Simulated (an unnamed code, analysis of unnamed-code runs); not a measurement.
# RbIO3 (R3m), V_O hop (2.8 Å): attempt frequency at charge 0

Aim: the prefactor of a hop in RbIO3 (R3m) (V_O hop (2.8 Å), charge 0) from the modes of the moving atom at the start and at the top of a path found beforehand. Model: a cell of 60 host atoms with 1 O taken out.

Method: plane-wave PAW DFT, PBEsol; finite-difference force constants of the moving atom alone, in the unnamed code.

### Step 1. The structure

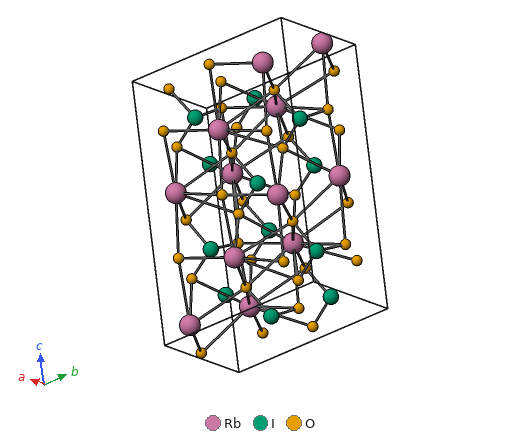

Start, viewed slightly off an axis; rubidium pink, iodine teal, oxygen orange. Bonds to atoms that aren't drawn are left out. Some periodic images of atoms are drawn too.

The cell holds 59 atoms: 12 Rb, 12 I and 35 O. Cell: a = 10.058 Å, b = 10.058 Å, c = 12.619 Å, α = 71.7°, β = 71.7°, γ = 65.8°. It derives from RbIO3 (space group R3m). Nearest the centre at fractional (0.410, 0.148, 0.555): I40 at 1.04 Å, O57 at 1.33 Å, O51 at 2.41 Å, O23 at 2.87 Å, Rb1 at 2.94 Å, Rb33 at 3.08 Å, O54 at 3.48 Å, O58 at 3.61 Å.

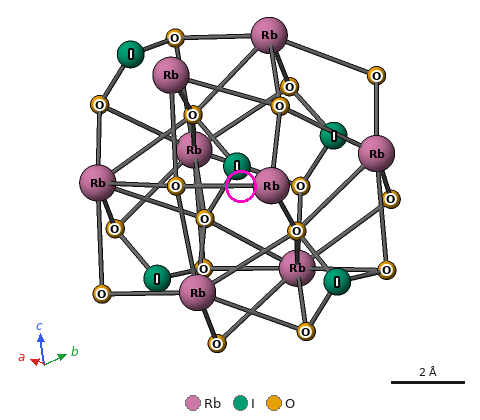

The atoms within 5 Å of the centre. A ring marks the middle of the ideal hop wherever no atom is near it.

The cell's shortest repeat is 10.1 Å.

### Step 2. Vibrations of the moving atom at the start point

Harmonic transition-state theory takes the prefactor from the modes at the minimum and at the top. Only the moving atom is displaced, by 0.02 Å, which takes six displaced runs and a reference; the host's atoms are held.

File q0.start.modes/input.yaml:

```yaml
crystal:
  lattice:
    - [-3.15487098, 5.46439688, 7.83266062]
    - [6.30974197, 5.0e-08, 7.83266065]
    - [6.30974197, 10.92879367, -7.0e-08]
  atoms:
    - { symbol: Rb, position: [0.26087364, 0.25357258, 0.36239226] }
    - { symbol: Rb, position: [0.25370534, 0.59298824, 0.03788625] }
    - { symbol: Rb, position: [0.25647953, 0.92599123, 0.2025142] }
    - { symbol: Rb, position: [0.75163125, 0.09073343, 0.29785672] }
    - { symbol: Rb, position: [0.75161947, 0.41652335, 0.45665711] }
    - { symbol: Rb, position: [0.75830113, 0.75600465, 0.12110299] }
    - { symbol: I, position: [0.01097401, -0.00289175, 0.4978754] }
    - { symbol: I, position: [-0.0004323, 0.33479439, 0.16602097] }
    - { symbol: I, position: [0.00315195, 0.66655097, 0.33424847] }
    - { symbol: I, position: [0.50366848, 0.16756756, 0.08139629] }
    - { symbol: I, position: [0.49760065, 0.50482339, 0.24771635] }
    - { symbol: I, position: [0.50419723, 0.83397744, 0.41604442] }
    - { symbol: O, position: [0.29954177, 0.25673706, 0.11100257] }
    - { symbol: O, position: [0.29551339, 0.60385251, 0.26949288] }
    - { symbol: O, position: [0.30066261, 0.92065391, 0.43822831] }
    - { symbol: O, position: [0.79501744, 0.10078379, 0.02204779] }
    - { symbol: O, position: [0.79594017, 0.42247084, 0.19671437] }
    - { symbol: O, position: [0.79972856, 0.75442734, 0.37074842] }
    - { symbol: O, position: [0.02249079, 0.20434467, 0.30389349] }
    - { symbol: O, position: [0.03405603, 0.53444595, 0.47086162] }
    - { symbol: O, position: [0.00989613, 0.87607483, 0.13926096] }
    - { symbol: O, position: [0.52498238, 0.03836827, 0.22018715] }
    - { symbol: O, position: [0.50536856, 0.37956099, 0.3895312] }
    - { symbol: O, position: [0.52893246, 0.7033206, 0.05179191] }
    - { symbol: O, position: [0.0193391, 0.20519678, 0.08271555] }
    - { symbol: O, position: [0.01661681, 0.53765676, 0.25257214] }
    - { symbol: O, position: [0.02639441, 0.86723208, 0.41594812] }
    - { symbol: O, position: [0.52091174, 0.03720029, -0.00034031] }
    - { symbol: O, position: [0.51483162, 0.37348263, 0.16693113] }
    - { symbol: O, position: [0.52912246, 0.70083166, 0.33356415] }
    - { symbol: Rb, position: [0.25838615, 0.25417835, 0.88008435] }
    - { symbol: Rb, position: [0.26128611, 0.60371431, 0.53268075] }
    - { symbol: Rb, position: [0.2600199, 0.91976736, 0.70624629] }
    - { symbol: Rb, position: [0.749658, 0.09002337, 0.78123625] }
    - { symbol: Rb, position: [0.7562057, 0.42609122, 0.95402955] }
    - { symbol: Rb, position: [0.75229994, 0.76736369, 0.61950389] }
    - { symbol: I, position: [-0.00262808, 0.00296521, 0.99887525] }
    - { symbol: I, position: [0.008589, 0.33621993, 0.66286386] }
    - { symbol: I, position: [0.00232181, 0.66789148, 0.82958242] }
    - { symbol: I, position: [0.47952808, 0.17326124, 0.5860881] }
    - { symbol: I, position: [0.49830195, 0.50275783, 0.74950159] }
    - { symbol: I, position: [0.49912202, 0.83492622, 0.91467425] }
    - { symbol: O, position: [0.29601155, 0.59790189, 0.78164991] }
    - { symbol: O, position: [0.295178, 0.91746576, 0.95192676] }
    - { symbol: O, position: [0.80894765, 0.08646039, 0.52939514] }
    - { symbol: O, position: [0.80532867, 0.42034145, 0.69132105] }
    - { symbol: O, position: [0.79906065, 0.75754737, 0.85141088] }
    - { symbol: O, position: [0.03570514, 0.20612639, 0.80040182] }
    - { symbol: O, position: [0.01566627, 0.54036499, 0.97015278] }
    - { symbol: O, position: [0.03340651, 0.86693509, 0.63675658] }
    - { symbol: O, position: [0.49819688, 0.04087209, 0.73071541] }
    - { symbol: O, position: [0.52049976, 0.37150777, 0.88730812] }
    - { symbol: O, position: [0.51862916, 0.70581054, 0.55630669] }
    - { symbol: O, position: [0.03766866, 0.20309468, 0.57940618] }
    - { symbol: O, position: [0.02987097, 0.53461192, 0.74616795] }
    - { symbol: O, position: [0.01415886, 0.87307004, 0.91696588] }
    - { symbol: O, position: [0.50100622, 0.03877283, 0.50016676] }
    - { symbol: O, position: [0.50741837, 0.37609494, 0.66779318] }
    - { symbol: O, position: [0.51752877, 0.70393128, 0.8329106] }
  symmetry: { detect: false }
basis:
  ecutwfc: 420
  xc_grid: 2
hamiltonian:
  xc: pbesol
kpoints:
  mp_grid: { grid: [1, 1, 1], shift: [0.25, 0.25, 0.25] }
scf:
  occupations: { method: fixed }
  max_iter: 150
phonons:
  supercell: [1, 1, 1]
  displaced_sites: [56]
  amplitude: 0.02
```

Started as:

```
> dft run input.yaml --threads 32 --pin off --max-ram 131891MiB --backend cuda --events-out ev --progress --plain --runs-dir out
```

Numbers of over 12 decimals in the logs are rounded to 6 here.

The log of the run:

```text
[... repeated set-up lines and file paths are left out, and long positions are rounded to six places ...]
Engine: dft, aarch64-unknown-linux-gnu
Pseudopotentials: kind: paw
Pseudopotential: Rb, paw, valence charge 9, recommended cutoff 420 eV (normal), Rb.paw
Pseudopotential: I, paw, valence charge 17, recommended cutoff 420 eV (normal), I.paw
Pseudopotential: O, paw, valence charge 6, recommended cutoff 420 eV (normal), O.paw
Functional definition: PBEsol
  exchange = pbesol_x
  correlation = pbesol_c
[...]
Crystal: 59 atoms, lattice volume = 1080.247 Å³
Basis set: ecut = 420 eV, 21113 PW (Γ), exchange–correlation on 144×144×180 points (8 copies of the dense FFT grid, shifted against one another)
Bands: 320, of which v1, the nominal top of the filled ones, is band 261 counted from 1 (260 counted from 0)
Symmetry: 1 space group operations
k-points: 1
Non-local potential: Rb, projectors of the file, l = 0: 3, l = 1: 2, l = 2: 2
Non-local potential: I, projectors of the file, l = 0: 2, l = 1: 2, l = 2: 2, l = 3: 2
Non-local potential: O, projectors of the file, l = 0: 2, l = 1: 2, l = 2: 1
PAW form: soft (Blöchl's): semilocal exchange-correlation on the pseudo side does not see the compensation charge
PAW frozen core: Rb, regenerated for the run's functional, and the local potential with it (the file was generated under x = pbe(κ = 0.804, μ = 0.219515), c = pbe(β = 0.066725))
PAW frozen core: I, regenerated for the run's functional, and the local potential with it (the file was generated under x = pbe(κ = 0.804, μ = 0.219515), c = pbe(β = 0.066725))
PAW frozen core: O, regenerated for the run's functional, and the local potential with it (the file was generated under x = pbe(κ = 0.804, μ = 0.219515), c = pbe(β = 0.066725))
PAW one-centre angular grid: Rb, 110 points (default); XC on 64 Gauss nodes
PAW one-centre angular grid: I, 590 points (default); XC on 64 Gauss nodes
PAW one-centre angular grid: O, 110 points (default); XC on 64 Gauss nodes
Initial density: superposition of atomic densities (neutral atoms: chi_scale 0, normalization atom), corrected by the library's trained network
Initial wavefunctions: pseudopotential atomic-orbital guess
[...]
Functional: x = pbesol(κ = 0.804, μ = 0.123457), c = pbesol(β = 0.046)
SCF iter   1: F=—  HF=-147390.087011 eV  |F-HF|=—  |Δ(HF+E_count)|=         —  Δρ=1.29e-2  dr2=1.51e0  ethr=1.77e-3  ⟨swp⟩=5.0  Hψ=1273  notcnv=0  defer=56
preconditioner: auto → Resta (q_TF=auto, 2.417 Å⁻¹)  ε∞=3.8  [insulator: Δε(μ)=1.976 eV  Ē_g=13.235 eV  n_scr=254 (ndim 8)  ℏωp=22.0 eV  f_vac=0.053  ε∞_Penn≈3.8]
SCF iter   2: F=—  HF=-147389.723460 eV  |F-HF|=—  |Δ(HF+E_count)|=   3.64e-1  Δρ=3.43e-3  dr2=7.67e-2  ethr=2.89e-4  ⟨swp⟩=3.0  Hψ=720  notcnv=0  defer=57
[...]
SCF iter  13: F=-147389.713544 eV  HF=-147389.713544 eV  |F-HF|=2.91e-11  |Δ(HF+E_count)|=   1.46e-9  Δρ=2.51e-7  dr2=6.78e-10  ethr=1.00e-12  ⟨swp⟩=24.0  Hψ=2314  notcnv=0
SCF 1 converged in 13 iterations: F = -147389.713544 eV  dr2 = 6.78e-10
  greatest PAW one-centre occupation: 1.000 electrons in one spin orbital (limit 2), on the I atom at site 6 (counted from 0), in its partial waves of l = 2
[...]
iter 1 solved again at ethr=4.19e-7 eV; its pass at ethr=3.10e-3 eV (dr2=2.19e-3 eV) is discarded
SCF iter   1: F=—  HF=-147389.709663 eV  |F-HF|=—  |Δ(HF+E_count)|=         —  Δρ=8.40e-4  dr2=2.38e-3  ethr=4.19e-7  ⟨swp⟩=3.0  Hψ=1239  notcnv=0  defer=57
SCF iter   2: F=—  HF=-147389.709037 eV  |F-HF|=—  |Δ(HF+E_count)|=   6.26e-4  Δρ=3.85e-4  dr2=6.21e-4  ethr=4.19e-7  ⟨swp⟩=2.0  Hψ=444  notcnv=0  defer=57
[...]
SCF iter  12: F=-147389.710882 eV  HF=-147389.710882 eV  |F-HF|=2.91e-11  |Δ(HF+E_count)|=    0.00e0  Δρ=3.61e-8  dr2=1.62e-11  ethr=1.00e-12  ⟨swp⟩=4.0  Hψ=987  notcnv=0
SCF 2 converged in 12 iterations: F = -147389.710882 eV  dr2 = 1.62e-11
[...]
iter 1 solved again at ethr=2.64e-9 eV; its pass at ethr=3.10e-3 eV (dr2=1.38e-5 eV) is discarded
[...]
SCF 3 converged in 8 iterations: F = -147389.711030 eV  dr2 = 4.10e-11
[...]
SCF 4 converged in 12 iterations: F = -147389.712378 eV  dr2 = 7.65e-12
[...]
SCF 5 converged in 7 iterations: F = -147389.712407 eV  dr2 = 4.70e-11
[...]
SCF 6 converged in 11 iterations: F = -147389.712355 eV  dr2 = 7.14e-11
[...]
SCF 7 converged in 8 iterations: F = -147389.712245 eV  dr2 = 2.79e-11
SCF converged after 13 iterations
[...]
[... 2 atoms left out ...]
  atom  51  O      0.00213616    -0.00155083     0.00228877
  [... 2 atoms left out ...]
  atom  54  O      0.00017833     0.00179200     0.00010894
  [... 2 atoms left out ...]
  atom  57  O     -0.00040069    -0.00064516     0.00293490
  atom  58  O      0.00421319     0.00080671     0.00475582
  [... 1 atom left out ...]
  max |Σ_I F_I| component: 1.94e-5 eV/Å
--- Band table (eV) ---
  k-point 0: bands = ["-41.3884", "-41.3795", "-41.3163", "-41.3141", [... 49 left out ...] "-40.9999", "-40.9509", "-40.1416", "-40.1"]
--- Phonons: 6 displaced members + reference (amplitude 0.02 Å, Σ member SCF iterations 58) ---
  symmetry images taken by strict's conditions (phonons.symmetry_images: auto; settled by no image being taken that strict refuses)
  force constants formed among 1 of 59 sites (O 56); the other 58 at rest. The modes move the named sites alone.
  the frequencies, the zero-point energy and the sums are of the block with the acoustic sum rule laid on its rows. Row sums over every site: 5.8e-5 eV/Å² at the most
  transpose residual: 4.5e-3 eV/Å²
  largest component of a force at the reference: 2.9e-3 eV/Å on a named site, 1.5e-2 eV/Å on a site at rest
  frequencies among the named sites at Γ of the cell (cm⁻¹): 131.46 207.90 602.46
  unstable modes among the named sites: 0
  frequencies as built, with no sum rule (cm⁻¹): 131.46 207.89 602.46
  zero-point energy: 0.058385 eV/cell   skipped modes (ω ≤ 0): 0
  not written: the harmonic force-constant file, the file of eigenvectors (these modes' are written with the force constants), the density of states and the dispersion, which are of every site
```

Wall time 3 s (1 × NVIDIA GB200 with 32 threads of Arm Neoverse V2, shared host); peak memory 1.9 GiB.

This step gave:

| Item | Value |
| --- | --- |
| free energy | -147389.7135 eV |
| frequencies of moving atom | 131.5, 207.9, 602.5 cm⁻¹ (negative: imaginary) |

The three modes are 131, 208 and 602 cm⁻¹: all real, a minimum for this atom with the others held.

### Step 3. Vibrations of the moving atom at the top of the path

The same at the top, where the mode along the path should be imaginary.

File q0.top.modes/input.yaml:

```yaml
crystal:
  lattice:
    - [-3.15487098, 5.46439688, 7.83266062]
    - [6.30974197, 5.0e-08, 7.83266065]
    - [6.30974197, 10.92879367, -7.0e-08]
  atoms:
    - { symbol: Rb, position: [0.24599477, 0.26798046, 0.35422511] }
    - { symbol: Rb, position: [0.25816587, 0.59171926, 0.03690244] }
[... 9 atom lines left out ...]
    - { symbol: I, position: [0.50248356, 0.83883126, 0.41424252] }
[... 2 atom lines left out ...]
    - { symbol: O, position: [0.29990547, 0.91595247, 0.43150274] }
[... 7 atom lines left out ...]
    - { symbol: O, position: [0.50881918, 0.37979918, 0.38769571] }
[... 9 atom lines left out ...]
    - { symbol: Rb, position: [0.25269574, 0.90321342, 0.71711033] }
[... 4 atom lines left out ...]
    - { symbol: I, position: [0.01058262, 0.32448104, 0.65983928] }
[... 1 atom line left out ...]
    - { symbol: I, position: [0.45891661, 0.18615697, 0.59784387] }
[... 4 atom lines left out ...]
    - { symbol: O, position: [0.80358409, 0.07591201, 0.52412025] }
[... 5 atom lines left out ...]
    - { symbol: O, position: [0.50059742, 0.03920607, 0.73392971] }
[... 2 atom lines left out ...]
    - { symbol: O, position: [-0.01408343, 0.21120937, 0.58401224] }
[... 2 atom lines left out ...]
    - { symbol: O, position: [0.32465085, 0.13295506, 0.55833189] }
    - { symbol: O, position: [0.5503835, 0.36615401, 0.66192017] }
    - { symbol: O, position: [0.51353904, 0.70658295, 0.83518442] }
  symmetry: { detect: false }
basis:
  ecutwfc: 420
  xc_grid: 2
hamiltonian:
  xc: pbesol
kpoints:
  mp_grid: { grid: [1, 1, 1], shift: [0.25, 0.25, 0.25] }
scf:
  occupations: { method: fixed }
  max_iter: 150
phonons:
  supercell: [1, 1, 1]
  displaced_sites: [56]
  amplitude: 0.02
```

The log of the run:

```text
[...]
Crystal: 59 atoms, lattice volume = 1080.247 Å³
Basis set: ecut = 420 eV, 21113 PW (Γ), exchange–correlation on 144×144×180 points (8 copies of the dense FFT grid, shifted against one another)
Bands: 320, of which v1, the nominal top of the filled ones, is band 261 counted from 1 (260 counted from 0)
[... 1 set-up line as in the run before ...]
k-points: 1
[...]
SCF iter   1: F=—  HF=-147389.795189 eV  |F-HF|=—  |Δ(HF+E_count)|=         —  Δρ=1.29e-2  dr2=1.53e0  ethr=1.77e-3  ⟨swp⟩=6.0  Hψ=1278  notcnv=0  defer=57
[...]
SCF iter   2: F=—  HF=-147389.429022 eV  |F-HF|=—  |Δ(HF+E_count)|=   3.66e-1  Δρ=3.58e-3  dr2=9.00e-2  ethr=2.93e-4  ⟨swp⟩=3.0  Hψ=543  notcnv=0  defer=57
[...]
SCF iter  14: F=-147389.414328 eV  HF=-147389.414328 eV  |F-HF|=2.91e-10  |Δ(HF+E_count)|=  5.82e-10  Δρ=1.83e-7  dr2=4.49e-10  ethr=1.00e-12  ⟨swp⟩=23.0  Hψ=2280  notcnv=0
SCF 1 converged in 14 iterations: F = -147389.414328 eV  dr2 = 4.49e-10
[...]
SCF iter   2: F=—  HF=-147389.412509 eV  |F-HF|=—  |Δ(HF+E_count)|=   3.49e-4  Δρ=3.07e-4  dr2=2.59e-4  ethr=1.93e-7  ⟨swp⟩=2.0  Hψ=444  notcnv=0  defer=57
[...]
SCF iter  11: F=-147389.414394 eV  HF=-147389.414394 eV  |F-HF|=2.91e-11  |Δ(HF+E_count)|=  1.75e-10  Δρ=6.92e-8  dr2=5.44e-11  ethr=1.00e-12  ⟨swp⟩=3.0  Hψ=1181  notcnv=0
SCF 2 converged in 11 iterations: F = -147389.414394 eV  dr2 = 5.44e-11
[...]
SCF 3 converged in 8 iterations: F = -147389.414299 eV  dr2 = 3.72e-11
[...]
SCF 4 converged in 12 iterations: F = -147389.411925 eV  dr2 = 1.81e-11
[...]
SCF 5 converged in 7 iterations: F = -147389.411820 eV  dr2 = 6.03e-11
[...]
SCF 6 converged in 12 iterations: F = -147389.410880 eV  dr2 = 2.69e-11
[...]
SCF 7 converged in 8 iterations: F = -147389.410991 eV  dr2 = 3.36e-11
SCF converged after 14 iterations
[...]
atom  51  O      0.00183170    -0.00396969     0.00329003
  [... 5 atoms left out ...]
  atom  57  O      0.00224389     0.00351985     0.00046958
  atom  58  O      0.00525489     0.00424331     0.00180773
  [... 1 atom left out ...]
  max |Σ_I F_I| component: 8.68e-6 eV/Å
--- Band table (eV) ---
[...]
transpose residual: 3.9e-3 eV/Å²
[...]
frequencies among the named sites at Γ of the cell (cm⁻¹): -79.44 272.18 654.00
  unstable modes among the named sites: 1
  frequencies as built, with no sum rule (cm⁻¹): -79.44 272.18 654.00
  zero-point energy: 0.057416 eV/cell   skipped modes (ω ≤ 0): 1, of them read as no rigid motion or as one in doubt: 1 (1.000e0 modes/cell left out, lowest -79.44 cm⁻¹)
[...]
```

Run time: 4.3 s. Hardware: 1 × NVIDIA GB200 with 32 threads; peak memory 1.9 GiB; 13 s of CPU time.

Read from the output:

```
free energy                : -147389.4143 eV
frequencies of moving atom : -79.44, 272.2, 654.0 cm⁻¹ (negative: imaginary)
```

The three modes are 79i, 272 and 654 cm⁻¹: one imaginary, a saddle of first order for this atom with the others held.

### Step 4. Attempt frequency and hop rate

Analysis of the runs above: harmonic transition-state theory from the moving atom's modes alone (Vineyard), PBEsol.

It gives:

```
attempt frequency : 2.773 THz
```

Table of hop rate by temperature:

```csv
temperature (K),hop rate (1/s)
200,79994
300,2.6e7
400,4.7e8
600,8.5e9
800,3.6e10
1000,8.6e10
```

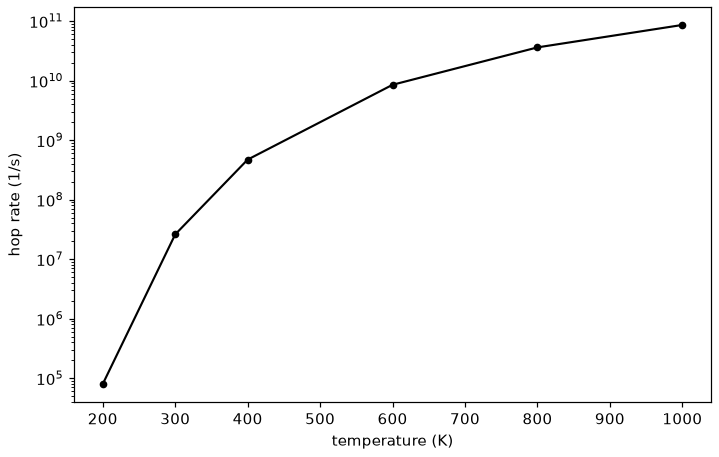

Hop rate against temperature.

### Step 5. Outcome

| Quantity | Value |
| --- | --- |
| attempt frequency (attempt frequency and hop rate) | 2.77 THz |

The attempt frequency, the product of the three frequencies at the start over that of the two real ones at the top (Vineyard), is 2.8 THz. With the barrier of 0.30 eV it gives 8.5e+09 hops a second at 600 K along this one path; equivalent neighbouring sites multiply that. The host's atoms were held, though they move along the path too, so the prefactor is rough. Keep in mind: one k-point off the zone centre stands for the whole zone; spin–orbit coupling, which can matter with heavy atoms, is left out.

[Logs are printed without paths, hosts, clocks, repeated set-up lines and the standing remarks that a program may print on its own settings, such as how far it seeks lower states.]

[Hosts, paths, dates, database ids (printed as entryN), source tags and the programs' standing remarks are cut or masked in the printed files.]
